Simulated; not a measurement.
# The crystal structure of Al₂GaN₃

Al₂GaN₃, monoclinic, space group Cm (No. 8), with a = 11.486 Å, b = 3.136 Å, c = 7.422 Å and β = 104.8°. Cell and atoms were relaxed with PBEsol.

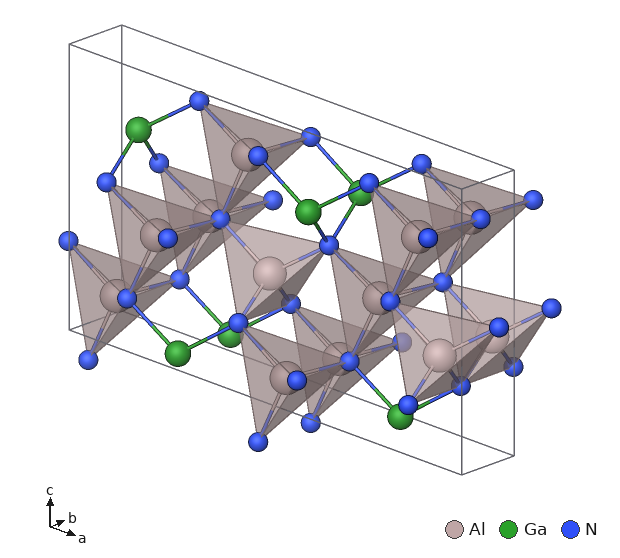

The Al atoms sit inside the shaded polyhedra. The frame is the conventional cell. Atoms beyond the cell are drawn where they complete the neighbours of those inside.

Each Al has four N neighbours, 1.88–1.91 Å away, at the corners of a tetrahedron. Each Ga has four N neighbours, 1.93–1.96 Å away, at the corners of a tetrahedron. The AlN₄ tetrahedra share corners with one another. The GaN₄ tetrahedra share corners with one another. The bonds link all atoms into one three-dimensional net.

With 4 formula units in a cell of 258.4 Å³ the density is 4.26 g/cm³. The structure is taken as given: this run doesn't tell whether it is the form that the compound takes at room conditions.

Cost of the run (cell relaxation, PBEsol, Al2GaN3, 12 atoms, k-mesh 9×9×4, cutoff 420 eV): 54 s of wall time on 4 threads of Arm Neoverse V1, shared host.
